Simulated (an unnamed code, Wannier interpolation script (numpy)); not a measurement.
# ZnAg: Hall response under strain

How sensitive is the Hall response of ZnAg to the lattice?

Method: PBE, plane waves, spinors with spin–orbit coupling; Wannier interpolation on the unnamed code's states.

## Step 1: Set-up

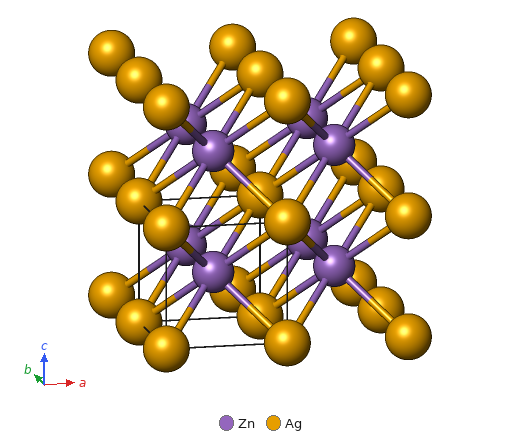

The cell as given, slightly off an axis (zinc purple, silver orange). 2×2×2 cells are drawn. Some periodic images of atoms are drawn too.

The cell is taken from the Crystallography Open Database. 

## Step 2: The state with spin–orbit coupling, the unnamed code

A spin Hall current needs spin–orbit coupling here, so the states are spinors from the start. The run fixes the density and the energy scale for the windows of the Wannier step. A path through the zone is solved too, as a test for the model.

input.yaml

```yaml
crystal:
  lattice:
    - [3.156, 0.0, 0.0]
    - [0.0, 3.156, 0.0]
    - [0.0, 0.0, 3.156]
  atoms:
    - { symbol: Zn, position: [0.5, 0.5, 0.5] }
    - { symbol: Ag, position: [0.0, 0.0, 0.0] }
kpoints:
  mp_grid: { grid: [7, 7, 7] }
  band_path:
    path:
      - [0.0, 0.0, 0.0]
      - [0.0, 0.5, 0.0]
      - [0.5, 0.5, 0.0]
      - [0.0, 0.0, 0.0]
      - [0.5, 0.5, 0.5]
      - [0.0, 0.5, 0.0]
    npoints: 15
scf:
  occupations: { method: fermi_dirac, width: 0.05 }
  n_extra_bands: 15
  max_iter: 120
hamiltonian:
  xc: pbe
magnetization:
  noncollinear: true
  spin_orbit: true
output:
  write_bands: true
  eigenvalues: true
checkpoint:
  write: ck
```

The run is started by

```
$ dft run input.yaml --threads 4 --pin off --max-ram 9216MiB --backend cpu --events-out ev --progress --plain --runs-dir out
```

Numbers of over 12 decimals in the logs are rounded to 6 here.

Output:

```text
scf.n_extra_bands = 15 over 31 filled bands (N_el = 31.0): the run solves 46 bands
Engine: dft, x86_64-unknown-linux-gnu
Pseudopotentials: kind: paw_fr
Pseudopotential: Zn, paw_fr, valence charge 12, recommended cutoff 420 eV (normal), Zn.paw#standard-fr
Pseudopotential: Ag, paw_fr, valence charge 19, recommended cutoff 420 eV (normal), Ag.paw#standard-fr
Functional definition: PBE
[...]
k-point 0: bands = [... 27 lower, 10.6530, 10.9642, 10.9642, 20.0874, 20.0874, 20.5197, 20.5197, 20.5197, ... 11 higher]
  k-point 1: bands = [... 27 lower, 10.5696, 10.8575, 10.8575, 18.2093, 18.2093, 20.7937, 20.7937, 21.0779, ... 11 higher]
  k-point 2: bands = [... 27 lower, 10.3021, 10.7262, 10.7262, 15.1283, 15.1283, 22.2983, 22.2983, 22.5935, ... 11 higher]
  k-point 19: bands = [... 27 lower, 11.0348, 16.0112, 16.0112, 17.4541, 17.4541, 18.3411, 18.3411, 18.4746, ... 11 higher]
[key lines of the parts left out:]
SCF converged after 8 iterations
Magnetization: |M| = 0.0000 μB,  M = (+0.0000, +0.0000, +0.0000) μB
Free energy (F): -10912.113206 eV
Fermi energy:    15.181797 eV
```

It took 2.4 s on 4 threads of Intel Xeon 6975P-C (Granite Rapids), shared host; peak memory 0.52 GiB.

Read from the output:

```
Fermi energy : 15.18 eV
```

The run, held to time reversal, converged; its Fermi energy lies at 15.18 eV on this program's zero.

## Step 3: The Wannier set

Hall sums need up to millions of k-points, far too many to solve directly. Wannier functions carry the Hamiltonian from a coarse mesh to any point. States in the frozen window are kept exactly on the mesh, and the wide outer window gives the s and p orbitals states to project on.

Trial orbitals: Zn 4s, Zn 4p, Zn 3d, Ag 5s, Ag 5p and Ag 4d (36 spinor functions). The windows are counted from the Fermi energy of the run before: outer to 39.6 eV above it, frozen to 3.0 eV.

input.yaml, the sections that differ from step 2:

```yaml
kpoints:
  mp_grid: { grid: [7, 7, 7] }
checkpoint:
  read: ck
output:
  wannier:
    kmesh: [4, 4, 4]
    projections:
      - { species: Zn, l: s, shell: 4 }
      - { species: Zn, l: p, shell: 4 }
      - { species: Zn, l: d, shell: 3 }
      - { species: Ag, l: s, shell: 5 }
      - { species: Ag, l: p, shell: 5 }
      - { species: Ag, l: d, shell: 4 }
    seedname: w
    disentanglement: { window: [5.44, 54.83], frozen_window: [5.44, 18.18] }
# crystal, scf, hamiltonian, magnetization: as in step 2
```

Output:

```text
Zn: the file doesn't list 4p, so it is added from the neutral free atom; the dataset's partial waves leave at most 2.0e-4 of an orbital's norm unspanned inside its sphere
Ag: the file doesn't list 5p, so it is added from the neutral free atom; the dataset's partial waves leave at most 1.1e-2 of an orbital's norm unspanned inside its sphere
[...]
Crystal: 2 atoms, lattice volume = 31.435 Å³
[...]
k-point 0: bands = [... 27 lower, 10.6530, 10.9641, 10.9641, 20.0874, 20.0874, 20.5197, 20.5197, 20.5197, ... 11 higher]
  k-point 1: bands = [... 27 lower, 10.5695, 10.8574, 10.8574, 18.2093, 18.2093, 20.7937, 20.7937, 21.0779, ... 11 higher]
  k-point 2: bands = [... 27 lower, 10.3021, 10.7261, 10.7261, 15.1283, 15.1283, 22.2983, 22.2983, 22.5935, ... 11 higher]
  k-point 19: bands = [... 27 lower, 11.0348, 16.0112, 16.0112, 17.4541, 17.4541, 18.3411, 18.3411, 18.4746, ... 11 higher]
[key lines of the parts left out:]
SCF converged after 3 iterations
Magnetization: |M| = 0.0000 μB,  M = (+0.0000, +0.0000, +0.0000) μB
Free energy (F): -10912.113206 eV
Fermi energy:    15.181785 eV
```

Run time: 5.5 s. Hardware: 4 threads; peak memory 0.69 GiB; 16 s of CPU time.

The run warns that some states missed the solver's threshold; the test on the path below shows whether that reached the model.

The run wrote the overlaps, projections and energies for the next step.

## Step 4: Berry-phase sums

The spin Berry curvature peaks sharply where spin–orbit coupling splits states near the Fermi energy, so the sum is repeated on finer meshes, and a temperature smooths the occupation step.

A script picks the subspace from the projections, lowers the spread by a short descent, and takes spin and orbital operators from the orthonormalised projections. Pairs of states closer than 0.02 eV are damped in the spin and orbital sums (the key broadening serves the optics alone). Meshes are rounded to multiples of the Wannier mesh, and the results are averaged over the point group, which imposes its zeros and equalities. The tops of the windows are set anew from the energies on the Wannier mesh. The key l_leaves_out drops the listed p shells from the orbital operator. 

berry.in

```
seed = w
model = projections
fermi_energy = 15.18180
temperature = 100
threads = 4
electrons = 23
meshes = 24 24 24  52 52 52  80 80 80
reduce_mesh = true
outer_window = 5.44 53.43
frozen_window = 5.44 18.18
subspace_iterations = 15
spread_steps = 150
start = atomic
l_leaves_out = 2 5  # p shells of the metals
broadening = 0.05
bands_file = bands.tsv
path = 0 0 0  0 0.5 0  0.5 0.5 0  0 0 0  0.5 0.5 0.5  0 0.5 0
check_window = 1.5
```

The run is started by

```
$ python berry.py berry.in
```

Output:

```text
Wannier interpolation of Berry-phase quantities

 bands 86, functions 36, k-points 64 (4 4 4), neighbours 6
 states in the outer window: 64 to 74; frozen: 22 to 28
 subspace: Omega_I = 21.8467 A^2 after 15 iterations; least singular value of the projections 1.01e-01; spread descent 28 steps; share on the trial orbitals 0.9924
 total spread 35.4155 A^2
   n      centre (A)                     spread (A^2)
   1    1.5780    1.5780    1.5780     1.4285
   2    1.5780    1.5780    1.5780     1.4285
   3    1.5780    1.5780    1.5780     1.5286
   4    1.5780    1.5780    1.5780     1.5286
   5    1.5780    1.5780    1.5780     1.5286
   6    1.5780    1.5780    1.5780     1.5286
[...]
sums are averaged over 96 operations of the point group (48 with time reversal)
 Fermi level of the model for 23 electrons at 100 K: 14.9531 eV (-229 meV from the typed one)

 bands on the path within 1.5 eV of the Fermi level: miss against the run's own, r.m.s. 114.2 meV, largest 270 meV (102 levels)
 model ready after 5 s

 anomalous Hall conductivity at the Fermi level (S/cm)
   mesh            T = 0: yz          zx          xy    |  T: yz          zx          xy       seconds   points summed
   24   24   24          0.0         0.0         0.0  |         0.0         0.0         0.0       7.3     13824
   52   52   52          0.0         0.0         0.0  |         0.0         0.0         0.0       2.9      5376
   80   80   80          0.0         0.0         0.0  |         0.0         0.0         0.0       9.5     18304
 mesh 24 24 24: spin Hall z:xy x:yz y:zx     -25.9     -25.9     -25.9; orbital     106.2     106.2     106.2; Nernst   0.000   0.000   0.000
 mesh 52 52 52: spin Hall z:xy x:yz y:zx     -11.5     -11.5     -11.5; orbital     168.7     168.7     168.7; Nernst   0.000   0.000   0.000
 mesh 80 80 80: spin Hall z:xy x:yz y:zx      -5.1      -5.1      -5.1; orbital     160.4     160.4     160.4; Nernst   0.000   0.000   0.000
 largest part removed by the averaging on the shifted mesh 24 24 24 (noise of model and mesh): ahc 0, shc 14, ohc 130

 at the Fermi level, T = 100 K: states below 23.000, density of states 0.557 /eV a cell
[...]
plasma energies xx yy zz (eV):    9.557    9.557    9.557
[...]
spin Hall conductivity ((hbar/e) S/cm); rows current, columns field
   x         0.0        0.0        0.0
             0.0        0.0       -5.1
             0.0        5.1        0.0
   y         0.0        0.0        5.1
             0.0        0.0        0.0
            -5.1        0.0        0.0
   z         0.0       -5.1        0.0
             5.1        0.0        0.0
             0.0        0.0        0.0
 orbital (atom-centred) Hall conductivity ((hbar/e) S/cm); rows current, columns field
   x         0.0        0.0        0.0
             0.0        0.0      160.4
             0.0     -160.4        0.0
   y         0.0        0.0     -160.4
             0.0        0.0        0.0
           160.4        0.0        0.0
   z         0.0      160.4        0.0
          -160.4        0.0        0.0
             0.0        0.0        0.0
[...]
done after 25 s
```

Run time: 25 s. Hardware: 4 threads; peak memory 0.32 GiB.

The model misses the run's bands near the Fermi energy by more than 50 meV r.m.s. or 400 meV, so its sums are not taken as properties.

Read from the output:

```
least singular value of the projections            : 0.1006
miss along the path near the Fermi energy, r.m.s.  : 0.1142 eV
miss along the path near the Fermi energy, largest : 0.2705 eV
```

## Step 5: Self-consistent run, the unnamed code

The cell is changed (volume strain +0.060, counted from the unstrained cell), and the chain is run anew.

The cell differs from the one that the last finished run ended in (a 3.156 → 3.218 Å, b 3.156 → 3.218 Å, c 3.156 → 3.218 Å).

input.yaml, the sections that differ from step 3:

```yaml
crystal:
  lattice:
    - [3.21789807, 0.0, 0.0]
    - [0.0, 3.21789807, 0.0]
    - [0.0, 0.0, 3.21789807]
  atoms:
    - { symbol: Zn, position: [0.5, 0.5, 0.5] }
    - { symbol: Ag, position: [0.0, 0.0, 0.0] }
kpoints:
  mp_grid: { grid: [7, 7, 7] }
  band_path:
    path:
      - [0.0, 0.0, 0.0]
      - [0.0, 0.5, 0.0]
      - [0.5, 0.5, 0.0]
      - [0.0, 0.0, 0.0]
      - [0.5, 0.5, 0.5]
      - [0.0, 0.5, 0.0]
    npoints: 15
output:
  write_bands: true
  eigenvalues: true
checkpoint:
  write: ck
# scf, hamiltonian, magnetization: as in step 3
```

The run is started by

```
$ dft run input.yaml --threads 4 --pin off --max-ram 9216MiB --backend cpu --events-out ev --progress --plain --runs-dir out
```

Output:

```text
[...]
Crystal: 2 atoms, lattice volume = 33.321 Å³
Basis set: ecut = 420 eV, 619 PW (Γ)
Bands: 46, of which v1, the nominal top of the filled ones, is band 31 counted from 1 (30 counted from 0)
Symmetry: 48 space group operations + 48 with time reversal
[...]
k-points: 20 of 343
Projection manifold: j_resolved (fully-relativistic pseudo-atomic orbitals)
[...]
k-point 0: bands = [... 27 lower, 9.6473, 9.9497, 9.9497, 18.8592, 18.8592, 19.2683, 19.2683, 19.2683, ... 11 higher]
  k-point 1: bands = [... 27 lower, 9.5776, 9.8558, 9.8558, 16.9881, 16.9881, 19.5195, 19.5195, 19.7892, ... 11 higher]
  k-point 2: bands = [... 27 lower, 9.3528, 9.7377, 9.7377, 13.9918, 13.9918, 20.9325, 20.9325, 21.2127, ... 11 higher]
  k-point 19: bands = [... 27 lower, 10.0135, 14.7630, 14.7630, 16.1800, 16.1800, 17.1236, 17.1236, 17.2485, ... 11 higher]
[key lines of the parts left out:]
SCF converged after 8 iterations
Magnetization: |M| = 0.0000 μB,  M = (+0.0000, +0.0000, +0.0000) μB
Free energy (F): -10912.107141 eV
Fermi energy:    14.029698 eV
```

It took 2.5 s on 4 threads; peak memory 0.53 GiB.

This step gave:

```
Fermi energy : 14.03 eV
```

The run, held to time reversal, converged; its Fermi energy lies at 14.03 eV on this program's zero.

## Step 6: The Wannier set

The Wannier step is made anew for this run.

Trial orbitals: Zn 4s, Zn 4p, Zn 3d, Ag 5s, Ag 5p and Ag 4d (36 spinor functions). The windows are counted from the Fermi energy of the run before: outer to 38.1 eV above it, frozen to 3.0 eV.

input.yaml, the sections that differ from step 5:

```yaml
kpoints:
  mp_grid: { grid: [7, 7, 7] }
checkpoint:
  read: ck
output:
  wannier:
    kmesh: [4, 4, 4]
    projections:
      - { species: Zn, l: s, shell: 4 }
      - { species: Zn, l: p, shell: 4 }
      - { species: Zn, l: d, shell: 3 }
      - { species: Ag, l: s, shell: 5 }
      - { species: Ag, l: p, shell: 5 }
      - { species: Ag, l: d, shell: 4 }
    seedname: w
    disentanglement:
      window: [4.77, 52.17]
      frozen_window: [4.77, 17.03]
      conv_tol: 1.0e-07
      mix: 0.5
    minimise: true
    conv_tol: 1.0e-05
    max_iter: 1500
    write_tb: true
# crystal, scf, hamiltonian, magnetization: as in step 5
```

Output:

```text
[...]
Crystal: 2 atoms, lattice volume = 33.321 Å³
Basis set: ecut = 420 eV, 619 PW (Γ)
Bands: 46, of which v1, the nominal top of the filled ones, is band 31 counted from 1 (30 counted from 0)
Symmetry: 48 space group operations + 48 with time reversal
[...]
k-points: 20 of 343
Projection manifold: j_resolved (fully-relativistic pseudo-atomic orbitals)
[...]
Wannier search: line search 1 of at most 1500: gauge-dependent spread (as the search counts it) 14.1691990 Å², largest recent change 6.0e0 Å² and fall left 5.5e-2 Å² against conv_tol 1.0e-5 Å², 0 stops escaped
WARN: <dir> by an estimate from the overlaps, the levels of the selected subspace lie 0.031 eV from the frozen bands on average, midway between mesh points. Up to 0.02 eV counts as a good interpolation. More projections, another frozen window or a finer output.wannier.kmesh can bring them closer
[key lines of the parts left out:]
SCF converged after 3 iterations
Magnetization: |M| = 0.0000 μB,  M = (+0.0000, +0.0000, +0.0000) μB
Free energy (F): -10912.107141 eV
Fermi energy:    14.029688 eV
```

Wall time 8.1 s (4 threads); peak memory 0.7 GiB.

Numbers from this step:

- gauge-invariant spread: 22.20 Å²
- total spread: 28.21 Å²
- line searches of the spread: 31
- subspace iterations: 49
- mean miss of frozen states between mesh points: 0.03076 eV

The run warns that some states missed the solver's threshold; the test on the path below shows whether that reached the model.

## Step 7: Interpolation on dense meshes

The script again builds its own model from the overlaps and sums it.

berry.in

```
seed = w
model = projections
fermi_energy = 14.02970
temperature = 100
threads = 4
electrons = 23
meshes = 24 24 24  52 52 52  80 80 80
reduce_mesh = true
outer_window = 4.77 50.62
frozen_window = 4.77 17.03
subspace_iterations = 15
spread_steps = 150
start = atomic
broadening = 0.2
bands_file = bands.tsv
path = 0 0 0  0 0.5 0  0.5 0.5 0  0 0 0  0.5 0.5 0.5  0 0.5 0
check_window = 1.5
```

The run is started by

```
$ python berry.py berry.in
```

Output:

```text
Wannier interpolation of Berry-phase quantities

 bands 86, functions 36, k-points 64 (4 4 4), neighbours 6
 states in the outer window: 64 to 74; frozen: 22 to 28
 subspace: Omega_I = 22.3474 A^2 after 15 iterations; least singular value of the projections 1.08e-01; spread descent 26 steps; share on the trial orbitals 0.9924
 total spread 36.2574 A^2
   n      centre (A)                     spread (A^2)
   1    1.6089    1.6089    1.6089     1.4834
   2    1.6089    1.6089    1.6089     1.4834
   3    1.6089    1.6089    1.6089     1.5743
   4    1.6089    1.6089    1.6089     1.5743
   5    1.6089    1.6089    1.6089     1.5744
   6    1.6089    1.6089    1.6089     1.5744
[...]
sums are averaged over 96 operations of the point group (48 with time reversal)
 Fermi level of the model for 23 electrons at 100 K: 13.8401 eV (-190 meV from the typed one)

 bands on the path within 1.5 eV of the Fermi level: miss against the run's own, r.m.s. 83.2 meV, largest 230 meV (136 levels)
 model ready after 5 s

 anomalous Hall conductivity at the Fermi level (S/cm)
   mesh            T = 0: yz          zx          xy    |  T: yz          zx          xy       seconds   points summed
   24   24   24          0.0         0.0         0.0  |         0.0         0.0         0.0       7.3     13824
   52   52   52          0.0         0.0         0.0  |         0.0         0.0         0.0       3.0      5376
   80   80   80          0.0         0.0         0.0  |         0.0         0.0         0.0       9.8     18304
 mesh 24 24 24: spin Hall z:xy x:yz y:zx     -17.3     -17.3     -17.3; orbital     -47.7     -47.7     -47.7; Nernst   0.000   0.000   0.000
 mesh 52 52 52: spin Hall z:xy x:yz y:zx     -15.9     -15.9     -15.9; orbital    -110.2    -110.2    -110.2; Nernst   0.000   0.000   0.000
 mesh 80 80 80: spin Hall z:xy x:yz y:zx      -5.5      -5.5      -5.5; orbital    -144.2    -144.2    -144.2; Nernst   0.000   0.000   0.000
 largest part removed by the averaging on the shifted mesh 24 24 24 (noise of model and mesh): ahc 0, shc 3, ohc 182

 at the Fermi level, T = 100 K: states below 23.003, density of states 0.503 /eV a cell
[...]
plasma energies xx yy zz (eV):    8.670    8.670    8.670
[...]
spin Hall conductivity ((hbar/e) S/cm); rows current, columns field
   x         0.0        0.0        0.0
             0.0        0.0       -5.5
             0.0        5.5        0.0
   y         0.0        0.0        5.5
             0.0        0.0        0.0
            -5.5        0.0        0.0
   z         0.0       -5.5        0.0
             5.5        0.0        0.0
             0.0        0.0        0.0
 orbital (atom-centred) Hall conductivity ((hbar/e) S/cm); rows current, columns field
   x         0.0        0.0        0.0
             0.0        0.0     -144.2
             0.0      144.2        0.0
   y         0.0        0.0      144.2
             0.0        0.0        0.0
          -144.2        0.0        0.0
   z         0.0     -144.2        0.0
           144.2        0.0        0.0
             0.0        0.0        0.0
[...]
done after 25 s
```

It took 25 s on 4 threads; peak memory 0.34 GiB.

The model misses the run's bands near the Fermi energy by more than 50 meV r.m.s. or 400 meV, so its sums are not taken as properties.

Numbers from this step:

```yaml
least_singular_value_of_the_projections: 0.1083
miss_along_the_path_near_the_fermi_energy_r_m_s: 0.08321 eV
miss_along_the_path_near_the_fermi_energy_largest: 0.2301 eV
```

## Step 8: Self-consistent run, the unnamed code

The cell is changed (volume strain +0.030, counted from the unstrained cell), and the chain is run anew.

The cell differs from the one that the last finished run ended in (a 3.218 → 3.187 Å, b 3.218 → 3.187 Å, c 3.218 → 3.187 Å).

input.yaml, the sections that differ from step 6:

```yaml
crystal:
  lattice:
    - [3.18724956, 0.0, 0.0]
    - [0.0, 3.18724956, 0.0]
    - [0.0, 0.0, 3.18724956]
  atoms:
    - { symbol: Zn, position: [0.5, 0.5, 0.5] }
    - { symbol: Ag, position: [0.0, 0.0, 0.0] }
kpoints:
  mp_grid: { grid: [7, 7, 7] }
  band_path:
    path:
      - [0.0, 0.0, 0.0]
      - [0.0, 0.5, 0.0]
      - [0.5, 0.5, 0.0]
      - [0.0, 0.0, 0.0]
      - [0.5, 0.5, 0.5]
      - [0.0, 0.5, 0.0]
    npoints: 15
output:
  write_bands: true
  eigenvalues: true
checkpoint:
  write: ck
# scf, hamiltonian, magnetization: as in step 6
```

The run is started by

```
$ dft run input.yaml --threads 4 --pin off --max-ram 9216MiB --backend cpu --events-out ev --progress --plain --runs-dir out
```

Output:

```text
[...]
Crystal: 2 atoms, lattice volume = 32.378 Å³
Basis set: ecut = 420 eV, 619 PW (Γ)
Bands: 46, of which v1, the nominal top of the filled ones, is band 31 counted from 1 (30 counted from 0)
Symmetry: 48 space group operations + 48 with time reversal
[...]
k-points: 20 of 343
Projection manifold: j_resolved (fully-relativistic pseudo-atomic orbitals)
[...]
k-point 0: bands = [... 27 lower, 10.1347, 10.4415, 10.4415, 19.4556, 19.4556, 19.8760, 19.8760, 19.8760, ... 11 higher]
  k-point 1: bands = [... 27 lower, 10.0585, 10.3415, 10.3415, 17.5811, 17.5811, 20.1382, 20.1382, 20.4148, ... 11 higher]
  k-point 2: bands = [... 27 lower, 9.8134, 10.2171, 10.2171, 14.5429, 14.5429, 21.5956, 21.5956, 21.8831, ... 11 higher]
  k-point 19: bands = [... 27 lower, 10.5088, 15.3699, 15.3699, 16.7970, 16.7970, 17.7138, 17.7138, 17.8428, ... 11 higher]
[key lines of the parts left out:]
SCF converged after 8 iterations
Magnetization: |M| = 0.0000 μB,  M = (+0.0000, +0.0000, +0.0000) μB
Free energy (F): -10912.118007 eV
Fermi energy:    14.588151 eV
```

The job ended after 2.5 s (4 threads; peak memory 0.5 GiB).

Numbers from this step:

```
Fermi energy : 14.59 eV
```

The run, held to time reversal, converged; its Fermi energy lies at 14.59 eV on this program's zero.

(Continued in part 2 of 2.)

[Logs and program files are shortened in this print: banners, set-up blocks, solver, clock and traceback lines can be left out without a mark of their own.]

[Logs are printed without paths, hosts, clocks, repeated set-up lines and the standing remarks that a program may print on its own settings, such as how far it seeks lower states.]

[Hosts, paths, dates, database ids (printed as entryN), source tags and the programs' standing remarks are cut or masked in the printed files.]

[Where a cell is said to come from a database of computed structures, the database is the Materials Project.]

[Lattice constants of own cells that a recipe calls measured were typed without a cited source.]
